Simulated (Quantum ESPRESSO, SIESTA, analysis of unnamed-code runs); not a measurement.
# AlN (P6_3mc):Ge_Al, a ladder of methods on one cell (SIESTA and Quantum ESPRESSO), part 2 of 4

We place the charge-transition levels of Ge_Al in AlN (P6_3mc) with atom-centred orbitals, then repeat the energies at other levels of method to see what holds. Model: a cell of 72 host atoms with 1 Al taken out and 1 Ge put in.

SIESTA and Quantum ESPRESSO ; SIESTA numerical-orbital DFT, PBEsol, DZP basis, PseudoDojo 0.4.1 potentials converted to PSML; charged supercells in a uniform background, point-charge correction with alignment at far sites.

So far. Step 2 (Band edges): The gap at this level is 4.15 eV.

## (3) Relaxing each charge state

Level of this step: SIESTA numerical-orbital DFT, PBEsol, DZP basis, PseudoDojo 0.4.1 potentials converted to PSML; relaxation of all atoms of a defect supercell (SIESTA).

Each state starts from the atoms near the defect displaced at random, so that no symmetry of the ideal site is imposed. An odd electron count needs spin polarisation, and the total moment is held fixed to keep the state apart from its neighbours in spin. Charge 0 is shown in full.

File defect.fdf:

```
SystemName                      Al35GeN36
SystemLabel                     defect
NumberOfSpecies                 3
NumberOfAtoms                   72
%block ChemicalSpeciesLabel
  1   13 Al
  2    7 N
  3   32 Ge
%endblock ChemicalSpeciesLabel
LatticeConstant                 1.0 Ang
%block LatticeVectors
     9.367059000    -0.000018000     0.000000000
    -4.683543000     8.112102000     0.000000000
     0.000000000     0.000000000    10.010830000
%endblock LatticeVectors
AtomicCoordinatesFormat         Fractional
%block AtomicCoordinatesAndAtomicSpecies
     0.219495417     0.107971170     0.245471656  1
     0.109666870     0.226665023     0.499167553  1
     0.224860869     0.113121250     0.444824484  2
     0.105605012     0.217731800     0.191905312  2
     0.217416416     0.106021328     0.751490831  1
     0.111111439     0.222221811     0.999630900  1
     0.222222440     0.111110906     0.940357193  2
     0.113620192     0.227146050     0.693361527  2
     0.217088987     0.442725982     0.246982047  1
     0.115901757     0.560508420     0.497594069  1
     0.227666406     0.445701952     0.442256689  2
     0.116303796     0.558564028     0.187694458  2
     0.221282166     0.440011600     0.746373189  1
     0.111111439     0.555555145     0.999630900  1
     0.222222440     0.444444239     0.940357193  2
     0.114084665     0.553001206     0.688157485  2
     0.220010269     0.771745327     0.250323936  1
     0.111111439     0.888888478     0.499630900  1
     0.217258953     0.777835677     0.442123823  2
     0.111110894     0.888889094     0.190357243  2
     0.225680932     0.783330439     0.751703427  1
     0.111111439     0.888888478     0.999630900  1
     0.222222440     0.777777572     0.940357193  2
     0.111110894     0.888889094     0.690357243  2
     0.555555227     0.111111522     0.249630950  1
     0.447848313     0.226356798     0.503117428  1
     0.555555773     0.111110906     0.440357193  2
     0.439564636     0.222668165     0.191778935  2
     0.555555227     0.111111522     0.749630950  1
     0.444444773     0.222221811     0.999630900  1
     0.555555773     0.111110906     0.940357193  2
     0.440071605     0.223677417     0.689472667  2
     0.549856597     0.442907506     0.251085253  1
     0.442975951     0.559882598     0.500677918  3
     0.558962507     0.449072853     0.443492999  2
     0.448095549     0.558110008     0.186391540  2
     0.551460072     0.439610549     0.746959840  1
     0.444444773     0.555555145     0.999630900  1
     0.555555773     0.444444239     0.940357193  2
     0.450345016     0.556970032     0.690484800  2
     0.555266565     0.775682392     0.254273907  1
     0.440022544     0.887969449     0.496368544  1
     0.552451516     0.773621680     0.443918469  2
     0.443568304     0.893685530     0.189683593  2
     0.556345254     0.778582048     0.754569548  1
     0.444444773     0.888888478     0.999630900  1
     0.555555773     0.777777572     0.940357193  2
     0.441761863     0.883138824     0.692146455  2
     0.888888561     0.111111522     0.249630950  1
     0.777778106     0.222221811     0.499630900  1
     0.888889106     0.111110906     0.440357193  2
     0.777777560     0.222222428     0.190357243  2
     0.888888561     0.111111522     0.749630950  1
     0.777778106     0.222221811     0.999630900  1
     0.888889106     0.111110906     0.940357193  2
     0.777777560     0.222222428     0.690357243  2
     0.888888561     0.444444855     0.249630950  1
     0.774654642     0.558438371     0.500745107  1
     0.888889106     0.444444239     0.440357193  2
     0.775340407     0.559140469     0.191277039  2
     0.888888561     0.444444855     0.749630950  1
     0.777778106     0.555555145     0.999630900  1
     0.888889106     0.444444239     0.940357193  2
     0.776711964     0.556027142     0.685528426  2
     0.884607574     0.778110303     0.246881580  1
     0.780936023     0.885902516     0.499239681  1
     0.892973786     0.776078272     0.439040781  2
     0.780214825     0.894977535     0.189825815  2
     0.893653611     0.778494262     0.746873215  1
     0.777778106     0.888888478     0.999630900  1
     0.888889106     0.777777572     0.940357193  2
     0.780488492     0.894584639     0.692262164  2
%endblock AtomicCoordinatesAndAtomicSpecies
%block kgrid.MonkhorstPack
    1   0   0  0.25
    0   1   0  0.25
    0   0   1  0.25
%endblock kgrid.MonkhorstPack
XC.Functional                   GGA
XC.Authors                      PBEsol
PAO.BasisSize                   DZP
PAO.EnergyShift                 0.005 Ry
Mesh.Cutoff                     300 Ry
Spin                            polarized
%block DM.InitSpin
    11   0.200
    34   0.200
    35   0.200
    40   0.200
    43   0.200
%endblock DM.InitSpin
Spin.Fix                        true
Spin.Total                      1.0
OccupationFunction              FD
ElectronicTemperature           0.01 eV
MaxSCFIterations                150
SCF.MustConverge                true
SCF.Mixer.Method                Pulay
SCF.Mixer.Weight                0.1
SCF.Mixer.History               10
SCF.DM.Tolerance                3.0e-4
SCF.H.Tolerance                 3.0e-3 eV
WriteForces                     true
Charge.Mulliken                 end
SaveRho                         true
SaveElectrostaticPotential      true
Charge.Hirshfeld                end
Charge.Voronoi                  end
MD.TypeOfRun                    Broyden
MD.Steps                        90
MD.MaxForceTol                  0.04 eV/Ang
MD.MaxDispl                     0.15 Ang
WriteCoorStep                   true
AtomCoorFormatOut               Fractional
```

Command:

```console
> OMP_NUM_THREADS=1 siesta defect.fdf > defect.out
```

Log:

```text
Version         : 5.4.2

                           ***********************
                           *  WELCOME TO SIESTA  *
                           ***********************

[...]
reinit: Reading from file defect.fdf

reinit: -----------------------------------------------------------------------
reinit: System Name: Al35GeN36
reinit: -----------------------------------------------------------------------
reinit: System Label: defect
reinit: -----------------------------------------------------------------------

[...]
initatom: Reading input for the pseudopotentials and atomic orbitals ----------
Species number:   1 Atomic number:   13 Label: Al
Species number:   2 Atomic number:    7 Label: N
Species number:   3 Atomic number:   32 Label: Ge

[... pseudopotential checks and orbital generation ...]

prinput: Basis input

PAO.BasisType split

%block ChemicalSpeciesLabel
    1   13 Al                      # Species index, atomic number, species label
    2    7 N                       # Species index, atomic number, species label
    3   32 Ge                      # Species index, atomic number, species label
%endblock ChemicalSpeciesLabel

%block PAO.Basis                 # Define Basis set
# WARNING: This information might be incomplete!
Al                    2                    # Species label, number of l-shells
 n=3   0   2                         # n, l, Nzeta
   6.641      4.635
   1.000      1.000
 n=3   1   2 P   1                   # n, l, Nzeta, Polarization, NzetaPol
   8.738      6.223
   1.000      1.000
N                     2                    # Species label, number of l-shells
 n=2   0   2                         # n, l, Nzeta
   4.265      2.697
   1.000      1.000
 n=2   1   2 P   1                   # n, l, Nzeta, Polarization, NzetaPol
   5.254      3.313
   1.000      1.000
Ge                    4                    # Species label, number of l-shells
 n=4   0   2                         # n, l, Nzeta
   5.669      3.870
   1.000      1.000
 n=4   1   2                         # n, l, Nzeta
[...]
n=3   2   1                         # n, l, Nzeta
   3.015
   1.000
 n=4   2   1                         # n, l, Nzeta
   7.626
   1.000
%endblock PAO.Basis

prinput: ----------------------------------------------------------------------

coor:   Atomic-coordinates input format  =     Fractional

[...]
siesta: System type = bulk

initatomlists: Number of atoms, orbitals, and projectors:     72   941   936

[... echo of the settings ...]

siesta: k-grid: Number of k-points = 1
siesta: k-points from Monkhorst-Pack grid
siesta: k-cutoff (effective) =     4.684 Ang
siesta: k-point supercell and displacements
siesta: k-grid:     1     0     0      0.250
siesta: k-grid:     0     1     0      0.250
siesta: k-grid:     0     0     1      0.250

diag: Algorithm                                     = D&C
diag: Absolute tolerance                            =  0.100E-15
diag: Orthogonalization factor                      =  0.100E-05

superc: Internal auxiliary supercell:     5 x     5 x     3  =      75
superc: Number of atoms, orbitals, and projectors:   5400  70575  70200

                     ====================================
                        Begin Broyden opt. move =      0
                     ====================================

[...]
superc: Internal auxiliary supercell:     5 x     5 x     3  =      75
superc: Number of atoms, orbitals, and projectors:   5400  70575  70200

outcell: Unit cell vectors (Ang):
        9.367059   -0.000018    0.000000
       -4.683543    8.112102    0.000000
        0.000000    0.000000   10.010830

outcell: Cell vector modules (Ang)   :    9.367059    9.367058   10.010830
outcell: Cell angles (23,13,12) (deg):     90.0000     90.0000    120.0002
outcell: Cell volume (Ang**3)        :    760.6875
[...]
Initializing Density Matrix...

[...]
DM filled with atomic data (user-defined):

InitMesh: MESH = 90 x 90 x 108 = 874800
InitMesh: Mesh cutoff (required, used) =   300.000   321.669 Ry

[...]
iscf     Eharris(eV)        E_KS(eV)     FreeEng(eV)     dDmax     Ef_up Ef_dn(eV) dHmax(eV)
   scf:    1   -14405.867440   -14756.598679   -14756.598679  0.752258 -3.847016 -6.490148 11.496761
[...]
scf:    2   -14836.801804   -14798.751552   -14798.751552  0.124421 -3.667651 -7.567228  7.889162
[...]
scf:    3   -14869.211844   -14848.133084   -14848.133084  0.298506 -3.366872 -4.615329  2.104567
[...]
scf:    4   -14848.437751   -14848.468594   -14848.468603  0.132812 -3.256183 -4.301894  1.199141
[...]
scf:    5   -14848.480553   -14848.532809   -14848.532812  0.038470 -3.275442 -4.591923  0.215351
[...]
scf:    6   -14848.577318   -14848.558811   -14848.558813  0.005443 -3.277096 -4.618296  0.091058
[...]
scf:    7   -14848.562208   -14848.560606   -14848.560608  0.004040 -3.276822 -4.628497  0.115364
[...]
scf:    8   -14848.572441   -14848.566921   -14848.566922  0.006918 -3.287546 -4.712212  0.040213
[...]
scf:    9   -14848.568635   -14848.567826   -14848.567827  0.002285 -3.290622 -4.720073  0.019959
[...]
scf:   10   -14848.568048   -14848.567943   -14848.567944  0.000510 -3.291784 -4.719877  0.018260
[...]
scf:    1   -14850.392291   -14850.391347   -14850.391347  0.068314 -3.736425 -7.042032  0.041216
[...]
scf:    2   -14850.388116   -14850.390446   -14850.390446  0.004737 -3.751569 -7.057681  0.134921
[...]
scf:    3   -14850.391717   -14850.391495   -14850.391495  0.003574 -3.740684 -7.046442  0.009454
[...]
scf:    4   -14850.391514   -14850.391507   -14850.391507  0.000281 -3.742687 -7.048552  0.003212
[...]
scf:    5   -14850.391509   -14850.391508   -14850.391508  0.000071 -3.743208 -7.049143  0.001981
     spin moment: {S} , |S| = {        0.0        0.0    1.00000 }     1.00000

SCF Convergence by DM+H criterion
[...]
SCF cycle converged after 5 iterations

[...]
siesta: E_KS(eV) =           -14850.3915

siesta: Atomic forces (eV/Ang):
     1    0.001563   -0.003492   -0.001661
     2    0.001689    0.000391   -0.003385
     3    0.001044   -0.000441   -0.001394
     4    0.003757   -0.002237    0.002511
     5   -0.004137   -0.000252    0.002641
     6    0.000152   -0.002533    0.003307
     7   -0.000280   -0.002117    0.003760
     8   -0.004157    0.000045   -0.002177
     9    0.004491    0.000473   -0.000992
    10    0.001627   -0.000286   -0.002496
[...]
68   -0.000384   -0.000147    0.001428
    69   -0.002018   -0.001056    0.001620
    70    0.001961    0.004111    0.002930
    71    0.000619    0.001241    0.001981
    72   -0.000821    0.000984   -0.000837
   Tot   -0.003348    0.002252    0.023617
   Max    0.033300
   Res    0.003749    sqrt( Sum f_i^2 / 3N )
   Max    0.033300    constrained

Stress tensor Voigt[x,y,z,yz,xz,xy] (kbar):      -16.70       -5.49      -26.06       -0.48       -0.06        9.52
[...]
outcoor: Relaxed atomic coordinates (fractional):
    0.22205671    0.11109702    0.24972856   1       1  Al
    0.10938864    0.22076720    0.49993785   1       2  Al
    0.22203699    0.11182932    0.44053079   2       3  N
    0.11029704    0.22015402    0.18949633   2       4  N
    0.22251594    0.11159627    0.74945850   1       5  Al
    0.10968815    0.22080934    1.00013790   1       6  Al
    0.22168902    0.11138248    0.93954542   2       7  N
    0.11173847    0.22302365    0.69037524   2       8  N
    0.22021250    0.44373200    0.24418933   1       9  Al
    0.10906467    0.55610183    0.49971277   1      10  Al
    0.20780927    0.43806467    0.43298723   2      11  N
    0.11034964    0.55691337    0.18952533   2      12  N
    0.21895024    0.44312155    0.75502381   1      13  Al
    0.10966298    0.55660328    1.00019162   1      14  Al
    0.21852611    0.44335272    0.94452537   2      15  N
    0.11163666    0.55528393    0.69011959   2      16  N
    0.22204637    0.77813486    0.24980459   1      17  Al
    0.11093910    0.88927345    0.49956077   1      18  Al
    0.22197289    0.77824648    0.44060597   2      19  N
    0.11119460    0.88893793    0.19052031   2      20  N
[...]
0.44394703    0.55552950    0.50184975   3      34  Ge
[...]
0.77934168    0.55651114    1.00011833   1      62  Al
[...]
0.77723961    0.55528161    0.69019139   2      64  N
    0.88906159    0.77802008    0.24975690   1      65  Al
    0.77936694    0.89066864    0.49991354   1      66  Al
    0.88834335    0.77805704    0.44056472   2      67  N
    0.77987922    0.88968002    0.18961864   2      68  N
    0.88877519    0.77790624    0.74949082   1      69  Al
    0.77931655    0.89036051    1.00023836   1      70  Al
    0.88871489    0.77837836    0.93961085   2      71  N
    0.77727188    0.88857556    0.69034716   2      72  N

[...]
siesta: Final energy (eV):
siesta:  Band Struct. =   -4196.594016
siesta:       Kinetic =    9725.571396
siesta:       Hartree =    3750.969985
[...]
siesta:         Exch. =   -4240.666987
siesta:         Corr. =    -427.808940
[...]
siesta:   Exch.-corr. =   -4668.475927
siesta:  Ion-electron =  -16570.261723
siesta:       Ion-ion =   -7088.195239
[...]
siesta:         Total =  -14850.391508
siesta:      Fermi_up =      -3.743208
siesta:      Fermi_dn =      -7.049143

siesta: Stress tensor (static) (eV/Ang**3):
siesta:    -0.010423    0.005940   -0.000039
siesta:     0.005940   -0.003426   -0.000302
siesta:    -0.000039   -0.000302   -0.016264

siesta: Cell volume =        760.687471 Ang**3

siesta: Pressure (static):
siesta:                Solid            Molecule  Units
siesta:           0.00010932          0.00010780  Ry/Bohr**3
siesta:           0.01003767          0.00989766  eV/Ang**3
siesta:          16.08212211         15.85780050  kBar

[...]
mulliken: Qtot =      150.000

[...]
mulliken: Qtot =      149.000

Mulliken Atomic Populations:
Atom #   charge [q] valence [e]      Sz [e]  Species
     1     0.189292    2.810708   -0.000634  Al
     2     0.183349    2.816651   -0.001904  Al
     3    -0.207300    5.207300   -0.000308  N
     4    -0.196279    5.196279    0.000806  N
     5     0.201855    2.798145    0.000875  Al
     6     0.199353    2.800647    0.004617  Al
     7    -0.207491    5.207491    0.000713  N
     8    -0.206253    5.206253   -0.000521  N
     9     0.171051    2.828949    0.021244  Al
    10     0.177115    2.822885    0.003048  Al
    11    -0.400382    5.400382    0.123086  N
    12    -0.194297    5.194297    0.000444  N
    13     0.152990    2.847010    0.006848  Al
    14     0.199154    2.800846    0.004122  Al
    15    -0.208565    5.208565    0.005349  N
    16    -0.206220    5.206220   -0.000604  N
    17     0.189912    2.810088    0.002149  Al
    18     0.233410    2.766590   -0.000884  Al
    19    -0.205933    5.205933   -0.000571  N
    20    -0.205770    5.205770    0.000633  N
[...]
34     1.190088   12.809912    0.244499  Ge
[...]
62     0.196118    2.803882    0.005101  Al
[...]
64    -0.205415    5.205415   -0.000917  N
    65     0.190421    2.809579    0.000621  Al
    66     0.182015    2.817985   -0.002001  Al
    67    -0.208563    5.208563   -0.000500  N
    68    -0.195285    5.195285    0.000787  N
    69     0.202918    2.797082    0.000852  Al
    70     0.197188    2.802812    0.004691  Al
    71    -0.208042    5.208042    0.000914  N
    72    -0.207424    5.207424   -0.000432  N
 Total     0.000000                1.000000

[...]
Job completed
```

The steps and moves of this run count from the displaced start.

Step by step:

| step | energy less that of the first step (eV) | largest force (eV/Å) |
| --- | --- | --- |
| 0 | 0.0000 | 2.4306 |
| 1 | -1.0705 | 1.5725 |
| 2 | -1.4627 | 1.1267 |
| 3 | -1.6832 | 0.6981 |
| 4 | -1.7845 | 0.2319 |
| 5 | -1.8007 | 0.1458 |
| 6 | -1.8086 | 0.0874 |
| 7 | -1.8140 | 0.0935 |
| 8 | -1.8178 | 0.0859 |
| 9 | -1.8204 | 0.0662 |
| 10 | -1.8217 | 0.0594 |
| 11 | -1.8227 | 0.0451 |
| 12 | -1.8234 | 0.0336 |

The atoms that moved most (Å):

| atom | dx | dy | dz | length |
| --- | --- | --- | --- | --- |
| N40 | -0.049 | -0.009 | 0.237 | 0.242 |
| N11 | -0.150 | -0.062 | -0.093 | 0.187 |
| N43 | 0.004 | 0.145 | -0.107 | 0.180 |
| N35 | 0.080 | -0.089 | -0.106 | 0.159 |
| Al41 | -0.009 | 0.033 | -0.100 | 0.106 |
| Al13 | -0.036 | 0.025 | 0.086 | 0.097 |
| Al37 | 0.037 | 0.029 | 0.079 | 0.092 |
| Al33 | 0.059 | 0.005 | -0.069 | 0.091 |

Neighbours of Ge34 at the end:

| atom | distance (Å) |
| --- | --- |
| N35 | 2.030 |
| N43 | 2.034 |
| N11 | 2.036 |
| N40 | 2.126 |
| Al13 | 3.123 |
| Al37 | 3.125 |
| Al45 | 3.128 |
| N36 | 3.130 |
| Al2 | 3.135 |
| Al26 | 3.136 |
| Al58 | 3.139 |
| Al10 | 3.140 |
| Al66 | 3.141 |
| Al42 | 3.141 |
| Al9 | 3.154 |
| Al41 | 3.155 |

Energies on the run's own zero. States near gap, by row:

| spin | k | band | energy (eV) | filled by count |
| --- | --- | --- | --- | --- |
| up | 0 | 146 | -8.57 | 1 |
| up | 0 | 147 | -8.541 | 1 |
| up | 0 | 148 | -8.532 | 1 |
| up | 0 | 149 | -8.396 | 1 |
| up | 0 | 150 | -4.613 | 1 |
| up | 0 | 151 | -3.274 | 0 |
| up | 0 | 152 | -3.143 | 0 |
| up | 0 | 153 | -2.926 | 0 |
| up | 0 | 154 | -2.851 | 0 |
| down | 0 | 145 | -8.733 | 1 |
| down | 0 | 146 | -8.549 | 1 |
| down | 0 | 147 | -8.531 | 1 |
| down | 0 | 148 | -8.502 | 1 |
| down | 0 | 149 | -8.367 | 1 |
| down | 0 | 150 | -4.224 | 0 |
| down | 0 | 151 | -3.182 | 0 |
| down | 0 | 152 | -3.072 | 0 |
| down | 0 | 153 | -2.875 | 0 |

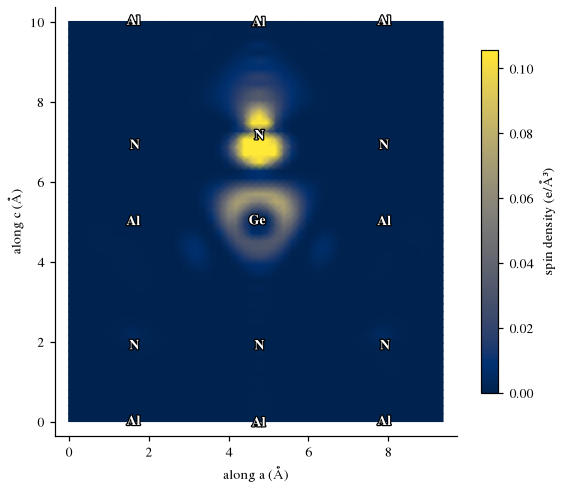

Spin density in the ac plane at fractional y = 0.556, through the centre, with atoms of Al and N and Ge within 0.45 Å of it.

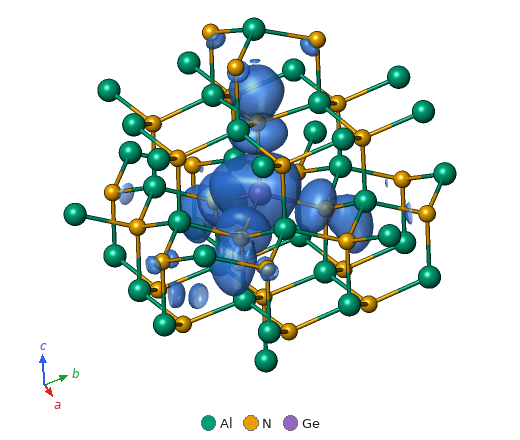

Surface of spin density = 0.01 e/Å³, which holds about 70 % of the integral of its size. Atoms within 5.5 Å of the centre are drawn.

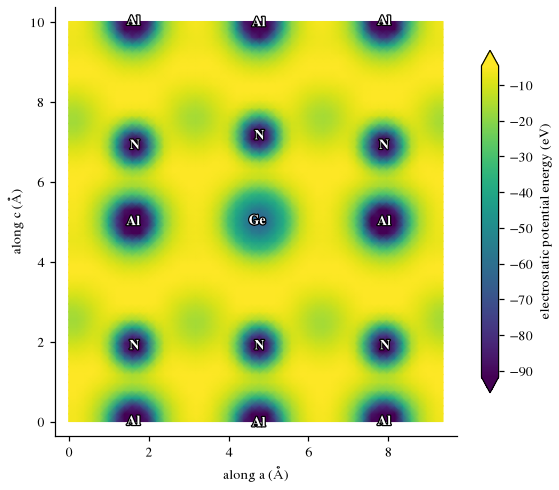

Electrostatic potential energy in the ac plane at fractional y = 0.556, through the centre, with atoms of Al and N and Ge within 0.45 Å of it. With pseudopotentials it is smooth inside the atoms' cores, unlike the true potential.

The states that were run, at one point at (¼, ¼, ¼), on 1 MPI rank of Intel Xeon 6975P-C (Granite Rapids), shared host:

| charge | moment (μB) | outcome | structures computed | largest displacement of a host atom from its site (Å) | lowest empty less highest filled level (eV) |
| --- | --- | --- | --- | --- | --- |
| +1 | 0 | converged | 7 | 0.04 | 4.81 |
| 0 | 1 | converged | 13 | 0.24 | 0.39 |

Against the host's sites the lattice moves most at charge 0 (0.24 Å); the smallest move among the states is 0.04 Å.

(Continued in part 3 of 4.)

[Logs are printed without paths, hosts, clocks, repeated set-up lines and the standing remarks that a program may print on its own settings, such as how far it seeks lower states.]

[Hosts, paths, dates, database ids (printed as entryN), source tags and the programs' standing remarks are cut or masked in the printed files.]

[For some hosts the program warned that the k-mesh of the response run may be too coarse for force constants and the static dielectric constant; such warnings are not shown here.]

[Charge tables in the logs are Mulliken or Hirshfeld populations, whose sizes and signs can differ; where basis functions stand at a vacancy, SIESTA counts their charge against the missing atom's valence.]

[In relaxation paths of CP2K, step 0 can be the structure after the first move, since the trajectory file begins there, and the last row can be the final structure solved once more.]

[This study's Quantum ESPRESSO runs used version 7.5.]
